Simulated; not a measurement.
## Charge state +1 of Pt_Ca in CaO (Fm-3m)

Wanted: the geometry of Pt_Ca at charge +1 in CaO (Fm-3m), and the states that it brings. We take a cell of 54 host atoms with 1 Ca taken out and 1 Pt put in.

Calculated with an electronic-structure code; plane-wave PAW DFT, r2SCAN; relaxation and single points of a defect supercell at fixed charge in a uniform background.

## (1) Set-up

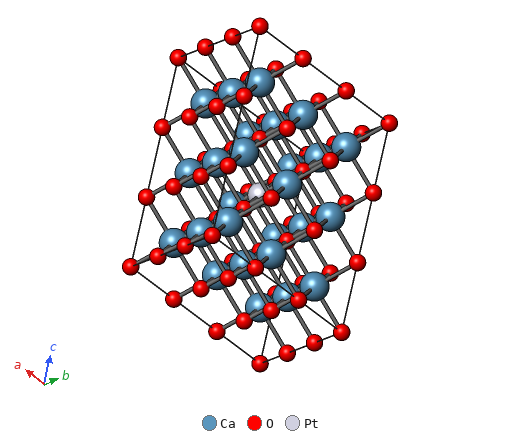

The starting structure, seen from a free direction (calcium blue, oxygen red, platinum light grey). Bonds to atoms that aren't drawn are left out. Some periodic images of atoms are drawn too.

The cell holds 54 atoms: 26 Ca, 27 O and 1 Pt. Its edges and angles: a = 10.173 Å, b = 10.173 Å, c = 10.173 Å, α = 60.0°, β = 60.0°, γ = 60.0°. It derives from CaO (space group Fm-3m). Nearest the centre at fractional (0.667, 0.667, 0.333): Pt51 at 0.00 Å, O28 at 2.40 Å, O44 at 2.40 Å, O32 at 2.40 Å, O34 at 2.40 Å, O46 at 2.40 Å, O50 at 2.40 Å, Ca21 at 3.39 Å. The cell carries charge +1.

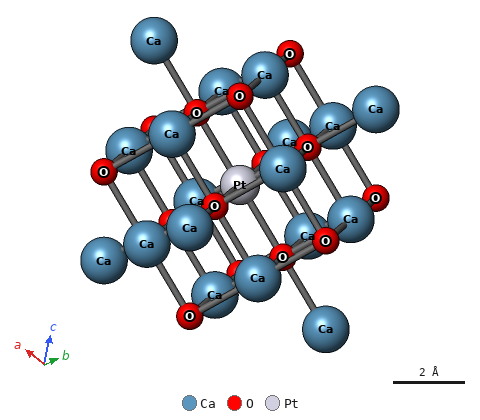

The atoms within 5 Å of the centre.

As a file:

```xyz
54
Lattice="0.0000 7.1931 7.1931 7.1931 0.0000 7.1931 7.1931 7.1931 0.0000" Properties=species:S:1:pos:R:3 pbc="T T T"
Ca    0.0000    0.0000    0.0000
O     2.3977    2.3977    2.3977
Ca    2.3977    2.3977    0.0000
O     4.7954    4.7954    2.3977
Ca    4.7954    4.7954    0.0000
O     7.1931    7.1931    2.3977
Ca    2.3977    0.0000    2.3977
O     4.7954    2.3977    4.7954
Ca    4.7954    2.3977    2.3977
O     7.1931    4.7954    4.7954
Ca    7.1931    4.7954    2.3977
O     9.5908    7.1931    4.7954
Ca    4.7954    0.0000    4.7954
O     7.1931    2.3977    7.1931
Ca    7.1931    2.3977    4.7954
O     9.5908    4.7954    7.1931
Ca    9.5908    4.7954    4.7954
O    11.9885    7.1931    7.1931
Ca    0.0000    2.3977    2.3977
O     2.3977    4.7954    4.7954
Ca    2.3977    4.7954    2.3977
O     4.7954    7.1931    4.7954
Ca    4.7954    7.1931    2.3977
O     7.1931    9.5908    4.7954
Ca    2.3977    2.3977    4.7954
O     4.7954    4.7954    7.1931
Ca    4.7954    4.7954    4.7954
O     7.1931    7.1931    7.1931
Ca    7.1931    7.1931    4.7954
O     9.5908    9.5908    7.1931
Ca    4.7954    2.3977    7.1931
O     7.1931    4.7954    9.5908
Ca    7.1931    4.7954    7.1931
O     9.5908    7.1931    9.5908
Ca    9.5908    7.1931    7.1931
O    11.9885    9.5908    9.5908
Ca    0.0000    4.7954    4.7954
O     2.3977    7.1931    7.1931
Ca    2.3977    7.1931    4.7954
O     4.7954    9.5908    7.1931
Ca    4.7954    9.5908    4.7954
O     7.1931   11.9885    7.1931
Ca    2.3977    4.7954    7.1931
O     4.7954    7.1931    9.5908
Ca    4.7954    7.1931    7.1931
O     7.1931    9.5908    9.5908
Ca    7.1931    9.5908    7.1931
O     9.5908   11.9885    9.5908
Ca    4.7954    4.7954    9.5908
O     7.1931    7.1931   11.9885
Pt    7.1931    7.1931    9.5908
O     9.5908    9.5908   11.9885
Ca    9.5908    9.5908    9.5908
O    11.9885   11.9885   11.9885
```

The host's dielectric constants go in as inputs: 3.85 for the electrons alone, 16.67 with the ions, computed on the host (DFPT, PBEsol, on the r2SCAN cell), and a cell off the functional's own equilibrium shifts the ionic part.

The cell's shortest repeat is 10.2 Å.

The total moment is held at 1 μB.

## (2) Geometry, r2SCAN

Each atom starts 0.05 Å or so off its site in a random direction: a symmetric start keeps its symmetry, and would miss off-centre moves and Jahn–Teller distortions. Forces are taken at one point at (¼, ¼, ¼). The cell holds 1 electron fewer than the neutral one, with a uniform background that keeps it neutral on the whole. The electron count is odd, so at least one spin is unpaired; this run locks the moment at 1 μB.

File qp1_M1.relax/input.yaml:

```yaml
crystal:
  lattice:
    - [0.0, 2.39769239, 2.39769239]
    - [2.39769239, 0.0, 2.39769239]
    - [2.39769239, 2.39769239, 0.0]
  atoms:
    - { symbol: Ca, position: [0.0, 0.0, 0.0] }
    - { symbol: O, position: [0.5, 0.5, 0.5] }
  supercell: [3, 3, 3]
  defects: [{ substitution: { at: 50, symbol: Pt } }]
total_charge: 1
basis:
  ecutwfc: 500
  xc_grid: 2
hamiltonian:
  xc: r2scan
  pseudopotentials: { kind: paw, paw: { folder: soft_1 } }
kpoints:
  mp_grid: { grid: [1, 1, 1], shift: [0.25, 0.25, 0.25] }
magnetization:
  spin_polarized: true
  initial_magnetization: 1
  spin_locking: { lock_magnetization: hard }
scf:
  occupations: { method: fixed }
  max_iter: 100
output:
  forces: true
  charged_corrections: { epsilon: 3.85, static_epsilon: 16.67 }
relax:
  f_tol: 0.02
  max_steps: 80
  random_displacement: { amplitude: 0.05, seed: 1429 }
checkpoint:
  write: "../qp1_M1.relax.run"
  compress: false
  write_wavefunctions: true
  write_every: 100000
```

Launch:

```sh
$ dft run input.yaml --threads 4 --pin off --max-ram 15073MiB --backend cpu --events-out ev --progress --plain --runs-dir out
```

Numbers of over 12 decimals in the logs are rounded to 6 here.

Log:

```text
[... repeated set-up lines and file paths are left out, and long positions are rounded to six places ...]
Warning: This run holds its total moment fixed (magnetization.spin_locking.lock_magnetization: hard) and mixes its density by anderson or broyden (scf.mixing.algorithm, typed or taken by auto). [...]
Engine: dft, x86_64-unknown-linux-gnu
Pseudopotentials: kind: paw
Pseudopotential: Ca, paw, valence charge 10, recommended cutoff 500 eV (meta_gga), soft_1/Ca.paw
Pseudopotential: O, paw, valence charge 6, recommended cutoff 500 eV (meta_gga), soft_1/O.paw
Pseudopotential: Pt, paw, valence charge 18, recommended cutoff 500 eV (meta_gga), soft_1/Pt.paw
Functional definition: r2SCAN
  parameter k0 = 0.174
  parameter k1 = 0.065
  parameter a1 = 4.9479
  exchange = r2scan_x(k0 = k0, k1 = k1, a1 = a1)
  correlation = r2scan_c
Crystal: 54 atoms, lattice volume = 744.345 Å³
Basis set: ecut = 500 eV, 18883 PW (Γ), exchange–correlation on 150×150×150 points (8 copies of the dense FFT grid, shifted against one another)
Bands: 274, of which v1, the nominal top of the filled ones, is band 220 counted from 1 (219 counted from 0)
Symmetry: 1 space group operations
k-points: 1
Non-local potential: Ca, projectors of the file, l = 0: 3, l = 1: 2, l = 2: 2
Non-local potential: O, projectors of the file, l = 0: 2, l = 1: 2, l = 2: 1
Non-local potential: Pt, projectors of the file, l = 0: 3, l = 1: 2, l = 2: 2, l = 3: 1
PAW form: soft (Blöchl's): semilocal exchange-correlation on the pseudo side does not see the compensation charge
PAW frozen core: Ca, regenerated for the run's functional (the file was generated under x = pbe(κ = 0.804, μ = 0.219515), c = pbe(β = 0.066725))
PAW frozen core: O, regenerated for the run's functional (the file was generated under x = pbe(κ = 0.804, μ = 0.219515), c = pbe(β = 0.066725))
PAW frozen core: Pt, regenerated for the run's functional (the file was generated under x = pbe(κ = 0.804, μ = 0.219515), c = pbe(β = 0.066725))
PAW one-centre angular grid: Ca, 302 points (default); XC on 160 Gauss nodes
PAW one-centre angular grid: O, 302 points (default); XC on 160 Gauss nodes
PAW one-centre angular grid: Pt, 590 points (default); XC on 160 Gauss nodes
Initial density: superposition of atomic densities (chi_scale 0.1, normalization cell, long waves kept (reshape's long-wave potential 0.32 eV rms))
Starting moments: Σ|m| = 1 μB on 54 of 54 sites
Initial wavefunctions: pseudopotential atomic-orbital guess
Functional: x = r2scan, c = r2scan; τ floored in thin density (d = 2e-4 eV/Å³)
SCF iter   1: F=—  HF=-75389.759504 eV  |F-HF|=—  |Δ(HF+E_count)|=         —  Δρ=7.42e-2 (↑7.42e-2 ↓7.39e-2)  dr2=5.13e2  dr2_τ=4.01e0  dr2_m=9.71e-3  M=1.000 μB ∫|m|=1.006 μB  β_m=1.20  ethr=3.10e-3  ⟨swp⟩=8.0  Hψ=2320  notcnv=0  defer=98
preconditioner: auto → Resta (q_TF=auto, 2.498 Å⁻¹)  ε∞=3.2  [insulator: Δε(μ)=0.016 eV  Ē_g=17.869 eV  n_scr=180 (ndim 8)  ℏωp=26.5 eV  f_vac=0.000  ε∞_Penn≈3.2]
spin=Collinear: Resta preconditioning applied to the charge; magnetization (m = ρ↑ − ρ↓) channel mixes plain (no charge-response kernel on spin).
SCF iter   2: F=—  HF=-75367.404049 eV  |F-HF|=—  |Δ(HF+E_count)|=    2.24e1  Δρ=3.95e-2 (↑3.80e-2 ↓3.95e-2)  dr2=8.37e1  dr2_τ=7.48e0  dr2_m=6.02e-2  M=1.000 μB ∫|m|=1.036 μB  β_m=1.20  ethr=3.10e-3  ⟨swp⟩=4.0  Hψ=1976  notcnv=0  defer=105  κ⁻¹=1.0e0(r=1)
SCF iter   3: F=—  HF=-75358.251232 eV  |F-HF|=—  |Δ(HF+E_count)|=    9.15e0  Δρ=2.36e-2 (↑2.36e-2 ↓2.34e-2)  dr2=1.85e1  dr2_τ=2.64e-1  dr2_m=2.48e-1  M=1.000 μB ∫|m|=1.156 μB  β_m=1.20  ethr=3.10e-3  ⟨swp⟩=3.0  Hψ=1039  notcnv=0  defer=102  κ⁻¹=1.5e-2(r=2)
SCF iter   4: F=—  HF=-75356.999360 eV  |F-HF|=—  |Δ(HF+E_count)|=    1.25e0  Δρ=1.49e-2 (↑1.49e-2 ↓1.42e-2)  dr2=5.79e0  dr2_τ=7.46e-2  dr2_m=3.05e-2  M=1.000 μB ∫|m|=1.176 μB  β_m=1.20  ethr=3.10e-3  ⟨swp⟩=2.0  Hψ=1030  notcnv=0  defer=102  κ⁻¹=3.9e-3(r=3)
SCF iter   5: F=—  HF=-75357.476940 eV  |F-HF|=—  |Δ(HF+E_count)|=   4.78e-1  Δρ=9.05e-3 (↑8.98e-3 ↓9.05e-3)  dr2=2.13e0  dr2_τ=2.47e-2  dr2_m=5.10e-3  M=1.000 μB ∫|m|=1.192 μB  β_m=1.20  ethr=1.32e-3  ⟨swp⟩=2.5  Hψ=1032  notcnv=0  defer=102  κ⁻¹=4.7e-4(r=4)
SCF iter   6: F=—  HF=-75357.927076 eV  |F-HF|=—  |Δ(HF+E_count)|=   4.50e-1  Δρ=5.99e-3 (↑5.99e-3 ↓3.36e-3)  dr2=3.94e-1  dr2_τ=9.62e-3  dr2_m=3.55e-2  M=1.000 μB ∫|m|=1.209 μB  β_m=1.20  ethr=4.84e-4  ⟨swp⟩=3.5  Hψ=897  notcnv=0  defer=103  κ⁻¹=1.3e-4(r=5)
SCF iter   7: F=—  HF=-75357.990745 eV  |F-HF|=—  |Δ(HF+E_count)|=   6.37e-2  Δρ=7.43e-3 (↑7.43e-3 ↓2.94e-3)  dr2=4.44e-1  dr2_τ=9.97e-3  dr2_m=5.62e-2  M=1.000 μB ∫|m|=1.152 μB  β_m=1.20  ethr=8.99e-5  ⟨swp⟩=2.5  Hψ=963  notcnv=0  defer=105  κ⁻¹=8.2e-5(r=6)
SCF iter   8: F=—  HF=-75357.991938 eV  |F-HF|=—  |Δ(HF+E_count)|=   1.19e-3  Δρ=7.49e-3 (↑7.49e-3 ↓2.94e-3)  dr2=4.51e-1  dr2_τ=1.00e-2  dr2_m=5.64e-2  M=1.000 μB ∫|m|=1.153 μB  β_m=1.20  ethr=8.99e-5  ⟨swp⟩=1.0  Hψ=519  notcnv=0  defer=102  κ⁻¹=1.0e-7(r=7)
SCF iter   9: F=—  HF=-75357.986487 eV  |F-HF|=—  |Δ(HF+E_count)|=   5.45e-3  Δρ=7.51e-3 (↑7.51e-3 ↓2.83e-3)  dr2=4.42e-1  dr2_τ=9.50e-3  dr2_m=5.73e-2  M=1.000 μB ∫|m|=1.173 μB  β_m=1.20  ethr=8.99e-5  ⟨swp⟩=3.0  Hψ=896  notcnv=0  defer=105  κ⁻¹=4.5e-8(r=8)
SCF iter  10: F=—  HF=-75357.979419 eV  |F-HF|=—  |Δ(HF+E_count)|=   7.07e-3  Δρ=6.80e-3 (↑6.80e-3 ↓2.81e-3)  dr2=3.88e-1  dr2_τ=8.05e-3  dr2_m=4.35e-2  M=1.000 μB ∫|m|=1.194 μB  β_m=1.20  ethr=8.99e-5  ⟨swp⟩=2.5  Hψ=826  notcnv=0  defer=105  κ⁻¹=7.8e-7(r=8)
SCF iter  11: F=—  HF=-75357.968824 eV  |F-HF|=—  |Δ(HF+E_count)|=   1.06e-2  Δρ=1.30e-2 (↑1.30e-2 ↓1.62e-3)  dr2=8.52e-1  dr2_τ=3.40e-2  dr2_m=2.83e-1  M=1.000 μB ∫|m|=1.238 μB  β_m=1.20  ethr=8.84e-5  ⟨swp⟩=4.5  Hψ=985  notcnv=0  defer=105  κ⁻¹=3.5e-6(r=8)
SCF iter  12: F=—  HF=-75357.956752 eV  |F-HF|=—  |Δ(HF+E_count)|=   1.21e-2  Δρ=1.43e-2 (↑1.43e-2 ↓1.32e-3)  dr2=1.02e0  dr2_τ=4.36e-2  dr2_m=3.45e-1  M=1.000 μB ∫|m|=1.306 μB  β_m=1.20  ethr=8.84e-5  ⟨swp⟩=3.0  Hψ=1037  notcnv=0  defer=105  κ⁻¹=1.0e-5(r=8)
SCF iter  13: F=—  HF=-75357.950755 eV  |F-HF|=—  |Δ(HF+E_count)|=   6.00e-3  Δρ=4.07e-3 (↑4.07e-3 ↓1.23e-3)  dr2=8.59e-2  dr2_τ=4.33e-3  dr2_m=3.13e-2  M=1.000 μB ∫|m|=1.215 μB  β_m=1.20  ethr=8.84e-5  ⟨swp⟩=3.5  Hψ=898  notcnv=0  defer=105  κ⁻¹=1.2e-5(r=8)
SCF iter  14: F=—  HF=-75357.970956 eV  |F-HF|=—  |Δ(HF+E_count)|=   2.02e-2  Δρ=1.04e-3 (↑1.04e-3 ↓6.12e-4)  dr2=1.15e-2  dr2_τ=3.52e-4  dr2_m=1.37e-3  M=1.000 μB ∫|m|=1.206 μB  β_m=1.20  ethr=1.96e-5  ⟨swp⟩=3.0  Hψ=1035  notcnv=0  defer=105  κ⁻¹=1.7e-5(r=8)
[...]
SCF iter   2: F=—  HF=-75359.368627 eV  |F-HF|=—  |Δ(HF+E_count)|=   6.89e-4  Δρ=1.02e-4 (↑1.02e-4 ↓9.71e-5)  dr2=1.79e-4  dr2_τ=4.58e-6  dr2_m=5.04e-7  M=1.000 μB ∫|m|=1.137 μB  β_m=1.20  ethr=1.18e-7  ⟨swp⟩=2.0  Hψ=1022  notcnv=0  defer=105  κ⁻¹=1.0e0(r=1)
SCF iter   3: F=—  HF=-75359.368627 eV  |F-HF|=—  |Δ(HF+E_count)|=   1.11e-7  Δρ=6.51e-5 (↑6.24e-5 ↓6.51e-5)  dr2=6.41e-5  dr2_τ=1.66e-6  dr2_m=1.08e-7  M=1.000 μB ∫|m|=1.137 μB  β_m=1.20  ethr=4.07e-8  ⟨swp⟩=2.0  Hψ=540  notcnv=0  defer=92  κ⁻¹=2.5e-2(r=2)
SCF iter   4: F=—  HF=-75359.370128 eV  |F-HF|=—  |Δ(HF+E_count)|=   1.50e-3  Δρ=2.80e-5 (↑2.80e-5 ↓2.66e-5)  dr2=1.18e-5  dr2_τ=3.37e-7  dr2_m=4.31e-8  M=1.000 μB ∫|m|=1.137 μB  β_m=1.20  ethr=1.46e-8  ⟨swp⟩=2.0  Hψ=731  notcnv=0  defer=92  κ⁻¹=3.5e-3(r=3)
SCF iter   5: F=—  HF=-75359.370131 eV  |F-HF|=—  |Δ(HF+E_count)|=   3.58e-6  Δρ=9.19e-6 (↑8.68e-6 ↓9.19e-6)  dr2=1.70e-6  dr2_τ=3.97e-8  dr2_m=2.58e-8  M=1.000 μB ∫|m|=1.137 μB  β_m=1.20  ethr=2.68e-9  ⟨swp⟩=2.0  Hψ=724  notcnv=0  defer=92  κ⁻¹=5.7e-4(r=4)
SCF iter   6: F=—  HF=-75359.370132 eV  |F-HF|=—  |Δ(HF+E_count)|=   3.67e-7  Δρ=5.00e-6 (↑4.94e-6 ↓5.00e-6)  dr2=5.51e-7  dr2_τ=1.24e-8  dr2_m=3.99e-9  M=1.000 μB ∫|m|=1.137 μB  β_m=1.20  ethr=3.88e-10  ⟨swp⟩=2.0  Hψ=778  notcnv=0  defer=92  κ⁻¹=2.1e-4(r=5)
SCF iter   7: F=—  HF=-75359.370132 eV  |F-HF|=—  |Δ(HF+E_count)|=   1.87e-7  Δρ=2.41e-6 (↑2.41e-6 ↓2.31e-6)  dr2=6.80e-8  dr2_τ=2.71e-9  dr2_m=1.55e-9  M=1.000 μB ∫|m|=1.137 μB  β_m=1.20  ethr=2.28e-11  ⟨swp⟩=2.0  Hψ=1754  notcnv=0  κ⁻¹=2.7e-5(r=6)
SCF iter   8: F=-75359.370132 eV  HF=-75359.370132 eV  |F-HF|=1.16e-8  |Δ(HF+E_count)|=   3.41e-8  Δρ=1.48e-6 (↑1.43e-6 ↓1.48e-6)  dr2=1.73e-8  dr2_τ=8.68e-10  dr2_m=5.66e-11  M=1.000 μB ∫|m|=1.137 μB  ethr=1.55e-11  ⟨swp⟩=3.0  Hψ=1318  notcnv=0
SCF 7 converged in 8 iterations: F = -75359.370132 eV  dr2 = 1.73e-8
relax step   7: F+E_penalty+E_count = -75359.37013200 eV  Δ(F+E_penalty+E_count) = -7.707e-4 eV  max|allowed force component| = 4.608e-3 eV/Å  Δτ_max = 0.0070 Å  (8 SCF iters, accepted)
NSCF: frozen V_eff on 1 k-points
the band table was solved once a step of the walk had ended and its energy, with any forces and stress, was formed, with the checks that follow a solve (2480 applications of the Hamiltonian). They found nothing against the state; [...]
iter 1 solved again at ethr=3.93e-12 eV; its pass at ethr=3.10e-3 eV (dr2=1.72e-8 eV) is discarded
SCF iter   1: F=—  HF=-75359.370132 eV  |F-HF|=—  |Δ(HF+E_count)|=         —  Δρ=1.48e-6 (↑1.43e-6 ↓1.48e-6)  dr2=1.73e-8  dr2_τ=8.68e-10  dr2_m=5.59e-11  M=1.000 μB ∫|m|=1.137 μB  β_m=1.20  ethr=3.93e-12  ⟨swp⟩=2.5  Hψ=1956  notcnv=0
SCF iter   2: F=-75359.370132 eV  HF=-75359.370132 eV  |F-HF|=7.33e-9  |Δ(HF+E_count)|=   6.00e-9  Δρ=1.05e-6 (↑1.05e-6 ↓1.05e-6)  dr2=9.45e-9  dr2_τ=4.49e-10  dr2_m=2.64e-12  M=1.000 μB ∫|m|=1.137 μB  ethr=3.93e-12  ⟨swp⟩=2.0  Hψ=995  notcnv=0
SCF 8 converged in 2 iterations: F = -75359.370132 eV  dr2 = 9.45e-9
NSCF: frozen V_eff on 1 k-points
the band table was solved once a step of the walk had ended and its energy, with any forces and stress, was formed, with the checks that follow a solve (1754 applications of the Hamiltonian). They found nothing against the state; [...]
SCF converged after 2 iterations
Stability not checked: this state was not tested for a lower state beside it, because the mixer in use, unlike msr1, does not test its closes by its own steps (another_mixer; see scf.mixing.algorithm and scf.lower_state_search)
Magnetization: 1.0000 μB (220.0000 up, 219.0000 down)
Absolute magnetization: 1.1379 μB (∫|ρ↑−ρ↓|, with the PAW one-centre terms)
Spin contamination: 0.0053 ħ² per cell (⟨S²⟩ above its minimum at these occupations)
Per-site moments (μB) at R_I (Å): [(0.00595505, 0.949581), (-0.000105412, 0.987312), (-1.2452336020234456e-5, 0.989228), [... 51 left out ...]
Free energy (F): -75359.370132 eV
Harris-Foulkes:  -75359.370132 eV  (|F-HF|=7.33e-9)
Internal energy: -75359.370132 eV  (E = F + TS)
E sigma→0 (E₀):  -75359.370132 eV
Fermi energy:    8.551024 (↑ 8.551024, ↓ 7.992638) eV
--- Per-component energies (eV) ---
  E_band       = -3269.104918
  E_kinetic    = 11835.821506
  E_local      = -26012.879046  (includes V_loc(G=0)·N_el)
  E_nonlocal   = 3928.541565
  E_hartree    = 8820.168752
  E_xc         = -5482.752109
  E_vxc        = -7793.928039  (∫ρ·V_xc dr)
  E_paw        = -36601.112014  (= ΣΔE_a)
  E_vpaw       = -3347.488425  (= ΣTr[D̂ρ^β])
  E_aug_tail   = 0.008262  (compensation charges beyond the density's cutoff)
  E_vtau       = 480.482606  (kinetic-family band-sum trace: ∫τ·v_τ [+ j·A + Jᵃ·Aᵃ] dr)
  E_ewald      = -31840.335717
  E_core_change = -6.831331  (= ΣΔE_core)
  E_smearing   = -0.000000  (= −TS)
  E_closure    = -0.000000  (closes the sum)
  E_deformation_potential = 19.322824  (in the stress; not in F)
  Σ components = -75359.370132   (vs F -75359.370132, Δ=0.00e0)
--- Forces (eV/Å), atoms counted from 1 ---
  atom   1  Ca    -0.00015643     0.00006018    -0.00110774
  atom   2  O     -0.00056508     0.00039160    -0.00028009
  [... 25 atoms left out ...]
  atom  28  O     -0.00091391     0.00043224     0.00396489
  [... 3 atoms left out ...]
  atom  32  O     -0.00062906     0.00135396    -0.00036062
  atom  33  Ca    -0.00052651     0.00170503    -0.00166968
  atom  34  O     -0.00165147     0.00016613    -0.00032738
  atom  35  Ca    -0.00264033     0.00002631    -0.00143201
  [... 8 atoms left out ...]
  atom  44  O      0.00028460     0.00004321    -0.00057246
  atom  45  Ca     0.00152935     0.00045201    -0.00144744
  atom  46  O     -0.00051933    -0.00030661    -0.00017398
  [... 3 atoms left out ...]
  atom  50  O     -0.00092338     0.00052566    -0.00090616
  atom  51  Pt    -0.00084167    -0.00011077    -0.00183535
  [... 3 atoms left out ...]
  max |Σ_I F_I| component: 1.96e-2 eV/Å
--- Charged-cell corrections in eV (Makov–Payne, q = +1.000 e, ε = 16.670) ---
  F (periodic)     = -75359.370132  (uncorrected; the corrections below are reported, never added to it)
  E_corr1          = +0.137647  (monopole, q²α_M/2εL)
  F Makov-Payne    = -75359.232485  (F + E_corr1; no measured alignment; for a localised charge, not one spread in a band: unchecked)
  no potential alignment in this run, which stands beside a crystal: run the host's input off dft write-host-input, and read the two finished runs by dft place-levels (neither reads a slab, a wire or a sheet, whose cell leaves a vacuum)
--- Band table (eV) ---
  k-point 0 ↑: bands = ["-92.0898", "-45.6869", "-45.6810", "-45.5308", [... 266 left out ...] "15.9442", "16.0077", "16.0291", "16.0537"]
  k-point 0 ↓: bands = ["-91.6505", "-45.3257", "-45.3235", "-44.6155", [... 266 left out ...] "15.9483", "16.0087", "16.0405", "16.0705"]
--- Relaxed structure (7 steps of the walk, 7 accepted, 0 SCFs on fresh bases) ---
  F+E_penalty+E_count = -75359.37013200 eV   max|allowed force component| = 4.608e-3 eV/Å
  atoms:
    - { symbol: Ca, position: [0.002634, 0.002101, -0.002475] }
    - { symbol: O, position: [0.166790, 0.166248, 0.166082] }
    [... 25 atoms left out ...]
    - { symbol: O, position: [0.490856, 0.490405, 0.509209] }
    [... 3 atoms left out ...]
    - { symbol: O, position: [0.517040, 0.815816, 0.183781] }
    - { symbol: Ca, position: [0.334560, 0.662607, 0.336978] }
    - { symbol: O, position: [0.517187, 0.816010, 0.483057] }
    - { symbol: Ca, position: [0.334579, 0.662636, 0.665598] }
    [... 8 atoms left out ...]
    - { symbol: O, position: [0.816263, 0.516596, 0.183840] }
    - { symbol: Ca, position: [0.663115, 0.334061, 0.336993] }
    - { symbol: O, position: [0.816451, 0.516743, 0.482992] }
    [... 3 atoms left out ...]
    - { symbol: O, position: [0.842576, 0.842127, 0.157664] }
    - { symbol: Pt, position: [0.666745, 0.666311, 0.333406] }
    [... 3 atoms left out ...]
```

The job ended after 13 min (4 threads of AMD EPYC 7571, shared host; peak memory 3.3 GiB; 50 min of CPU time).

(Part 1 of 2 ends here.)

[Logs are printed without paths, hosts, clocks, repeated set-up lines and the standing remarks that a program may print on its own settings, such as how far it seeks lower states.]

[Hosts, paths, dates, database ids (printed as entryN), source tags and the programs' standing remarks are cut or masked in the printed files.]

[A defect's name tells the site on which it was built; relaxed atoms can leave that site.]

[For some hosts the program warned that the k-mesh of the response run may be too coarse for force constants and the static dielectric constant; such warnings are not shown here.]
